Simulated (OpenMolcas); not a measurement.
**Tm³⁺ among point charges: CASSCF levels and susceptibility**

How does a field of 8 point charges split the states of Tm³⁺, and what χT follows?

The numbers are computed with OpenMolcas 26.06 (state-averaged CASSCF, spin-orbit coupling by RASSI with atomic mean-field integrals), except any that are marked as measured or tabulated.

## (1) The atom as given

* Species: Tm³⁺ (thulium, Z = 69, 66 electrons)
* Basis: ANO-RCC-VDZP [7s6p4d2f1g], 68 functions
* Scalar Hamiltonian: DKH2, point nucleus
* Inactive shells: 1s 2s 2p 3s 3p 3d 4s 4p 4d 5s 5p
* Active space: 12 electrons in 7 orbitals (4f)
* Some configurations of this space: 4f12
* Orbitals: optimised for the highest spin of each parity, averaged over all roots

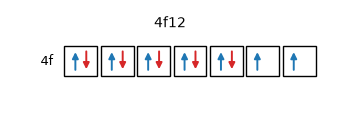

The shells outside the core, filled by Hund's rule for the drawing.

The ion sits among 8 point charges of -0.5 e arranged as a square antiprism (D4d), 2.48 Å from the ion, with a polar angle of 65.3° against the regular 57.3°.

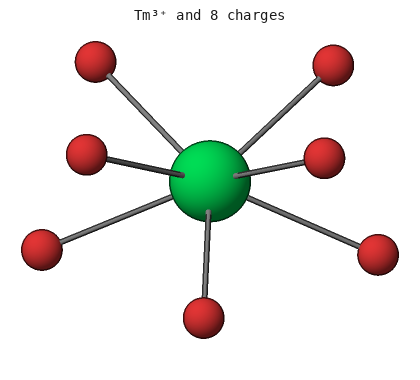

The ion and the point charges (red).

Each step is its own input file, run in one work folder so that later steps find the files of earlier ones. Labels, J, g values, rates, χT and fits are worked out afterwards by a script from the matrices that RASSI stores.

## (2) Basis and integrals

File a.inp:

```
&GATEWAY
Coord
1

Tm 0.0 0.0 0.0
Basis=ANO-RCC-VDZP
Group=NoSym
NoMove
AngMom=0.0 0.0 0.0
AMFI
XField
8 Angstrom 0
2.081961 0.862376 1.035445 -0.500000
-0.862376 2.081961 1.035445 -0.500000
-2.081961 -0.862376 1.035445 -0.500000
0.862376 -2.081961 1.035445 -0.500000
2.081961 -0.862376 -1.035445 -0.500000
0.862376 2.081961 -1.035445 -0.500000
-2.081961 0.862376 -1.035445 -0.500000
-0.862376 -2.081961 -1.035445 -0.500000
&SEWARD
```

The run is started by

```sh
$ OMP_NUM_THREADS=1 MOLCAS_MEM=2252 MOLCAS_PROJECT=a pymolcas a.inp > a.log
```

The log of the run:

```text
Basis set label: TM.ANO-RCC...7S6P4D2F1G.

      Electronic valence basis set:
      ------------------
      Associated Effective Charge  69.000000 au
      Associated Actual Charge     69.000000 au
      Nuclear Model: Point charge

      Shell  nPrim  nBasis  Cartesian Spherical Contaminant
         s      25       7        X
         p      22       6        X
         d      15       4                 X
         f      11       2                 X
         g       4       1                 X
                  Relativistic Douglas-Kroll-Hess integrals:
                    - DKH order of Hamiltonian: 2
                    - DKH order of Properties : 0
                  Atomic mean-field integrals
```

## (3) Reference wave functions, triplets, 21 roots

File a.inp:

```
&RASSCF
FileOrb=start.orb
Symmetry=1
Spin=3
nActEl=12 0 0
Inactive=27
Ras2=7
CIRoot=21 21 1
SDav=21
CIMx=300
Iter=120 100
PrWF=0.3
OrbListing=Nothing
MaxOrb=0
>>> COPY $Project.JobIph JOB001
```

The run is started by

```sh
$ OMP_NUM_THREADS=1 MOLCAS_MEM=2252 MOLCAS_PROJECT=a pymolcas a.inp > a.log
```

start.orb holds the contracted functions of the basis, ordered by shell, or the orbitals of the step before.

The log of the run, shortened:

```text
[...]
      Number of active orbitals                  7
[...]
      Spin quantum number                      1.0
[...]
      Active orbitals                            7
[...]
      Number of CSFs                            21
      Number of root(s) required                21
[...]
      Convergence after 20 iterations
[...]
      Natural orbitals and occupation numbers for root  1
      sym 1:   1.500000   1.500000   2.000000   2.000000   2.000000   1.500000   1.500000
      Natural orbitals and occupation numbers for root  2
      sym 1:   1.500000   1.500000   2.000000   2.000000   2.000000   1.500000   1.500000
      Natural orbitals and occupation numbers for root  3
      sym 1:   1.500000   2.000000   1.500000   2.000000   1.500000   2.000000   1.500000
::    RASSCF root number  1 Total energy: -13555.93582123
::    RASSCF root number  2 Total energy: -13555.93582123
::    RASSCF root number  3 Total energy: -13555.93456446
[...]
::    RASSCF root number 18 Total energy: -13555.89699107
::    RASSCF root number 19 Total energy: -13555.76708775
::    RASSCF root number 20 Total energy: -13555.76392275
::    RASSCF root number 21 Total energy: -13555.76392275
```

## (4) CASSCF: singlets, 28 roots

File a.inp:

```
&RASSCF
FileOrb=start.orb
Symmetry=1
Spin=1
nActEl=12 0 0
Inactive=27
Ras2=7
CIRoot=28 28 1
SDav=28
CIMx=300
Iter=120 100
PrWF=0.3
OrbListing=Nothing
MaxOrb=0
CIOnly
>>> COPY $Project.JobIph JOB002
```

The log of the run, shortened:

```text
[...]
      Number of active orbitals                  7
[...]
      Spin quantum number                      0.0
[...]
      Active orbitals                            7
[...]
      Number of CSFs                            28
      Number of root(s) required                28
[...]
      Natural orbitals and occupation numbers for root  1
      sym 1:   1.547057   1.726472   1.726472   2.000000   1.726472   1.547056   1.726472
      Natural orbitals and occupation numbers for root  2
      sym 1:   1.547057   1.726472   1.726472   2.000000   1.726472   1.547057   1.726472
      Natural orbitals and occupation numbers for root  3
      sym 1:   1.178920   2.000000   1.910540   1.178920   1.910541   1.910540   1.910541
::    RASSCF root number  1 Total energy: -13555.89311945
::    RASSCF root number  2 Total energy: -13555.89311933
::    RASSCF root number  3 Total energy: -13555.89280653
[...]
::    RASSCF root number 25 Total energy: -13555.77718481
::    RASSCF root number 26 Total energy: -13555.77718481
::    RASSCF root number 27 Total energy: -13555.77701411
::    RASSCF root number 28 Total energy: -13555.55769390
```

CIOnly: the orbitals of an earlier block are kept, and only the CI is solved.

## (5) RASSI: spin-orbit coupling between the states

File a.inp:

```
&RASSI
NrOfJobIphs=2 21 27
1 2 3 4 5 6 7 8 9 10 11 12 13 14 15 16 17 18 19 20 21
1 2 3 4 5 6 7 8 9 10 11 12 13 14 15 16 17 18 19 20 21 22 23 24 25 26 27
IphNames
JOB001
JOB002
EJob
SpinOrbit
DIPRint=1.0
SOCoupling=1000.0
Subsets=2
Property=9
'ANGMOM' 1 'ANGMOM' 2 'ANGMOM' 3 'MLTPL  1' 1 'MLTPL  1' 2 'MLTPL  1' 3
'AMFI' 1 'AMFI' 2 'AMFI' 3
SOProperty=3
'ANGMOM' 1 'ANGMOM' 2 'ANGMOM' 3
```

The log of the run:

```text
SPIN-FREE ENERGIES:
  (Shifted by EMIN (a.u.) =     -13555.9358212318)

 SF State       Relative EMIN(au)   Rel lowest level(eV)    D:o, cm**(-1)      L_eff

     1             0.0000000000        0.0000000000              0.0000         5.0
     2             0.0000000000        0.0000000000              0.0000         5.0
     3             0.0012567671        0.0341983755            275.8285         5.0
     4             0.0012567775        0.0341986572            275.8308         5.0
     5             0.0020617357        0.0561026857            452.4987         5.0
     6             0.0020617357        0.0561026857            452.4987         5.0
     7             0.0026238509        0.0713986202            575.8687         5.0
     8             0.0026238509        0.0713986202            575.8687         5.0
     9             0.0029711700        0.0808496533            652.0964         5.0
    10             0.0029711700        0.0808496533            652.0964         5.0
    11             0.0030892618        0.0840630964            678.0146         5.0
    12             0.0375629706        1.0221405021           8244.1191         3.0
    13             0.0376942959        1.0257140446           8272.9417         3.0
    14             0.0376942959        1.0257140446           8272.9417         3.0
    15             0.0381629289        1.0384661982           8375.7947         3.0
    16             0.0381629289        1.0384661982           8375.7947         3.0
    17             0.0388301659        1.0566226422           8522.2363         3.0
    18             0.0388301659        1.0566226422           8522.2363         3.0
    22             0.0427017776        1.1619745627           9371.9569         4.0
    23             0.0427019003        1.1619779016           9371.9838         4.0
    24             0.0430146982        1.1704895669           9440.6350         4.0
    25             0.0430146982        1.1704895669           9440.6350         4.0
    26             0.0430923346        1.1726021605           9457.6742         4.0
    27             0.0431375717        1.1738331261           9467.6027         4.0
    28             0.0431375717        1.1738331261           9467.6027         4.0
    29             0.0431760918        1.1748813097           9476.0568         4.0
    30             0.0431760918        1.1748813097           9476.0568         4.0
    31             0.1282635144        3.4902280306          28150.5875         2.0
    32             0.1287936830        3.5046546540          28266.9461         2.0
    33             0.1287936830        3.5046546540          28266.9461         2.0
    34             0.1307103367        3.5568094591          28687.6030         2.0
    35             0.1307103367        3.5568094591          28687.6030         2.0
    36             0.1530338161        4.1642622789          33587.0404         6.0
    37             0.1530338161        4.1642622789          33587.0404         6.0
    38             0.1546839363        4.2091643366          33949.1999         6.0
    39             0.1546839363        4.2091643366          33949.1999         6.0
    40             0.1561222765        4.2483035685          34264.8791         6.0
    41             0.1561223507        4.2483055865          34264.8954         6.0
    42             0.1572818640        4.2798575498          34519.3791         6.0
    43             0.1572818640        4.2798575498          34519.3791         6.0
Eigenvalues of complex Hamiltonian:
   -----------------------------------
  (Shifted by EMIN (a.u.) =     -13555.9358212318)

 SO State       Relative EMIN(au)   Rel lowest level(eV)    D:o, cm**(-1)     J-value

     1            -0.0321569538        0.0000000000              0.0000         2.0
     2            -0.0321569538        0.0000000000              0.0000         2.0
     3            -0.0310924307        0.0289671476            233.6358         3.7
     4            -0.0310924307        0.0289671476            233.6358         3.7
     5            -0.0303342712        0.0495977201            400.0326         4.6
     6            -0.0303342648        0.0495978949            400.0340         4.6
     7            -0.0297731847        0.0648656618            523.1768         5.3
     8            -0.0297731847        0.0648656618            523.1768         5.3
     9            -0.0293717796        0.0757884516            611.2751         5.7
    10            -0.0293717795        0.0757884544            611.2751         5.7
    11            -0.0291267864        0.0824550545            665.0449         5.9
    12            -0.0291267864        0.0824550544            665.0449         5.9
    13            -0.0290441096        0.0847048061            683.1903         6.0
    14             0.0003246314        0.8838689601           7128.8839         4.0
    15             0.0003779877        0.8853208589           7140.5943         3.9
    16             0.0003779877        0.8853208588           7140.5943         3.9
    17             0.0004902344        0.8883752476           7165.2296         3.5
    18             0.0004902343        0.8883752455           7165.2296         3.5
    19             0.0005526268        0.8900730307           7178.9231         2.9
    20             0.0005526268        0.8900730307           7178.9231         2.9
    21             0.0005581751        0.8902240089           7180.1409         1.6
    22             0.0005581965        0.8902245912           7180.1456         1.6
    23             0.0063831098        1.0487285549           8458.5662         1.8
    24             0.0063831098        1.0487285549           8458.5662         1.8
    25             0.0074926358        1.0789202953           8702.0790         3.3
    26             0.0074926401        1.0789204136           8702.0800         3.3
    27             0.0082481815        1.0994797412           8867.9022         4.1
    28             0.0082481815        1.0994797413           8867.9022         4.1
    29             0.0087609821        1.1134337571           8980.4489         4.6
    30             0.0087609823        1.1134337631           8980.4489         4.6
    31             0.0090588445        1.1215390055           9045.8221         4.9
    32             0.0090588445        1.1215390056           9045.8221         4.9
    33             0.0091563352        1.1241918645           9067.2189         5.0
    34             0.0299624705        1.6903556468          13633.6377         1.6
    35             0.0299625094        1.6903567056          13633.6463         1.6
    36             0.0306202514        1.7082547781          13778.0040         2.9
    37             0.0306202514        1.7082547780          13778.0040         2.9
    38             0.0309852574        1.7181870960          13858.1135         3.5
    39             0.0309852574        1.7181870962          13858.1135         3.5
    40             0.0312432353        1.7252070320          13914.7331         3.9
    41             0.0312432353        1.7252070321          13914.7331         3.9
Weights of the five most important spin-orbit-free states for each spin-orbit state.

 SO State  Total energy (au)           Spin-free states, spin, and weights
 -------------------------------------------------------------------------------------------------------
    1        -0.032157       2 1.0  0.4967    1 1.0  0.4967   37 0.0  0.0033   36 0.0  0.0033    6 1.0  0.0000
    2        -0.032157       2 1.0  0.4967    1 1.0  0.4967   36 0.0  0.0033   37 0.0  0.0033    6 1.0  0.0000
    3        -0.031092       3 1.0  0.4094    4 1.0  0.4094    2 1.0  0.0889    1 1.0  0.0858   39 0.0  0.0033
    4        -0.031092       3 1.0  0.4094    4 1.0  0.4094    1 1.0  0.0889    2 1.0  0.0858   38 0.0  0.0033
    5        -0.030334       6 1.0  0.3337    5 1.0  0.3337    3 1.0  0.3101    2 1.0  0.0080    1 1.0  0.0080
    6        -0.030334       5 1.0  0.3337    6 1.0  0.3337    4 1.0  0.3101    1 1.0  0.0080    2 1.0  0.0080
    7        -0.029773       7 1.0  0.2664    8 1.0  0.2664    5 1.0  0.2450    6 1.0  0.1690    4 1.0  0.0233
    8        -0.029773       7 1.0  0.2664    8 1.0  0.2664    6 1.0  0.2450    5 1.0  0.1690    4 1.0  0.0233
    9        -0.029372       7 1.0  0.4873    9 1.0  0.2072   10 1.0  0.2072    6 1.0  0.0458    5 1.0  0.0458
   10        -0.029372       8 1.0  0.4873    9 1.0  0.2072   10 1.0  0.2072    6 1.0  0.0458    5 1.0  0.0458
   11        -0.029127      10 1.0  0.3671   11 1.0  0.3117    9 1.0  0.1638    8 1.0  0.0754    7 1.0  0.0754
   12        -0.029127       9 1.0  0.3671   11 1.0  0.3117   10 1.0  0.1638    8 1.0  0.0754    7 1.0  0.0754
```

Time for these steps: 13 s (1 thread of Arm Neoverse V1, shared host).

States without spin-orbit coupling:

| state | degeneracy | E (cm-1) | free-ion L (%) |
| --- | --- | --- | --- |
| triplet | 2 | 0 | H (100) |
| triplet | 2 | 276 | H (100) |
| triplet | 2 | 452 | H (100) |
| triplet | 2 | 576 | H (100) |
| triplet | 2 | 652 | H (100) |
| triplet | 1 | 678 | H (100) |
| triplet | 1 | 8244 | F (100) |
| triplet | 2 | 8273 | F (100) |
| triplet | 2 | 8376 | F (100) |
| triplet | 2 | 8522 | F (100) |
| singlet | 2 | 9372 | G (100) |
| singlet | 2 | 9441 | G (100) |
| singlet | 1 | 9458 | G (100) |
| singlet | 2 | 9468 | G (100) |
| singlet | 2 | 9476 | G (100) |
| singlet | 1 | 28151 | D (100) |
| singlet | 2 | 28267 | D (100) |
| singlet | 2 | 28688 | D (100) |
| singlet | 2 | 33587 | I (100) |
| singlet | 2 | 33949 | I (100) |
| singlet | 2 | 34265 | I (100) |
| singlet | 2 | 34519 | I (100) |
| singlet | 2 | 34705 | I (100) |
| singlet | 2 | 34817 | I (100) |

With spin-orbit coupling:

```csv
E (cm-1),Degeneracy,2S+1,J,abs mJ (%),g
0.0,2,3,6.00,6 (100),0.00 0.00 13.99
233.6,2,3,6.00,5 (100),0.00 0.00 11.64
400.0,2,3,6.00,4 (100),0.00 0.00 9.31
523.2,2,3,6.00,3 (100),0.00 0.00 6.97
611.3,2,3,6.00,2 (100),0.00 0.00 4.65
665.0,2,3,6.00,1 (100),0.00 0.00 2.32
683.2,1,3,6.00,0 (100),
7129,1,3,4.00,0 (100),
7141,2,3,4.00,1 (100),0.00 0.00 2.20
7165,2,3,4.00,2 (100),0.00 0.00 4.41
7179,2,3,4.00,3 (100),0.00 0.00 6.60
7180,2,3,4.00,4 (100),0.00 0.00 8.77
8459,2,3,5.00,5 (100),0.00 0.00 10.35
8702,2,3,5.00,4 (100),0.00 0.00 8.32
8868,2,3,5.00,3 (100),0.00 0.00 6.25
8980,2,3,5.00,2 (100),0.00 0.00 4.18
9046,2,3,5.00,1 (100),0.00 0.00 2.10
9067,1,3,5.00,0 (100),
13634,2,3,4.00,4 (100),0.00 0.00 7.79
13778,2,3,4.00,3 (100),0.00 0.00 5.86
13858,2,3,4.00,2 (100),0.00 0.00 3.92
13915,2,3,4.00,1 (100),0.00 0.00 1.97
13936,1,3,4.00,0 (100),
16690,1,3,3.00,0 (100),
```

The table of states holds 24 of 27 computed; the rest, higher up, is left out. Principal g values are given for doublets only; a zero marks a field direction without first-order Zeeman splitting.

Powder χT (cm³ K/mol): 6.13 at 2 K, 6.15 at 5 K, 6.18 at 10 K, 6.24 at 20 K, 6.42 at 50 K, 6.67 at 100 K, 6.83 at 150 K, 6.93 at 200 K, 6.99 at 250 K, 7.03 at 300 K.

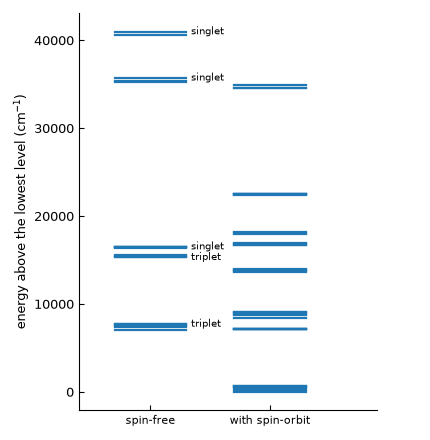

The states in the field without (left) and with (right) spin-orbit coupling.

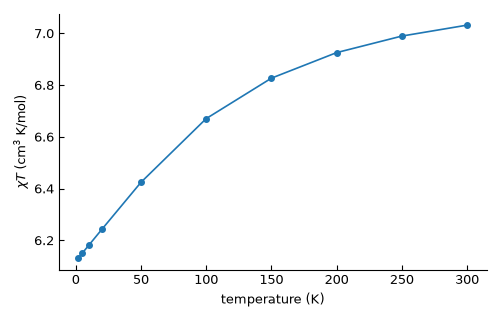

χT against temperature.

Stevens parameters of the J = 6 multiplet, 683 cm⁻¹ wide (cm⁻¹): B20 = -6.256e+00, B40 = -2.005e-03, B60 = -1.247e-05.

Orbitals of the lowest block (energies include the constant potential of the surroundings):

| shell | space | energy (hartree) | mean occupation | ⟨r²⟩ (bohr²) |
| --- | --- | --- | --- | --- |
| 1s | inactive | -2190.4444 | 2.000 | 0.000516 |
| 2s | inactive | -374.8786 | 2.000 | 0.00843 |
| 2p | inactive | -331.9065 | 6.000 | 0.00688 |
| 3s | inactive | -86.6463 | 2.000 | 0.0555 |
| 3p | inactive | -73.2961 | 6.000 | 0.0558 |
| 3d | inactive | -56.3033 | 10.000 | 0.0468 |
| 4s | inactive | -18.4316 | 2.000 | 0.280 |
| 4p | inactive | -13.9269 | 6.000 | 0.317 |
| 4d | inactive | -7.7231 | 10.000 | 0.380 |
| 4f | RAS2 |  | 12.000 | 0.710 |
| 5s | inactive | -2.6796 | 2.000 | 1.71 |
| 5p | inactive | -1.4858 | 6.000 | 2.30 |

## (6) Results

| quantity | value |
| --- | --- |
| method | CASSCF |
| spin-free ground state | triplet, 2-fold in its orbital part |
| first state of the same spin within the active space | triplet at 276 cm⁻¹ |
| lowest level | 2-fold, g = 0.00, 0.00, 13.99 |
| next level | 233.6 cm⁻¹ |
| χT at 300 K | 7.03 cm³ K/mol |
| effective moment at 300 K | 7.50 μB |

The spin-free ground state (triplet) comes to 100 % from free-ion H terms and keeps the highest spin of the shell. The singlets rest on orbitals optimised for another spin in at least one step, which raises them against the optimised states. Not all states of the active space went into the spin-orbit step. Point charges carry no covalency, so the field is a model and not that of real ligands.
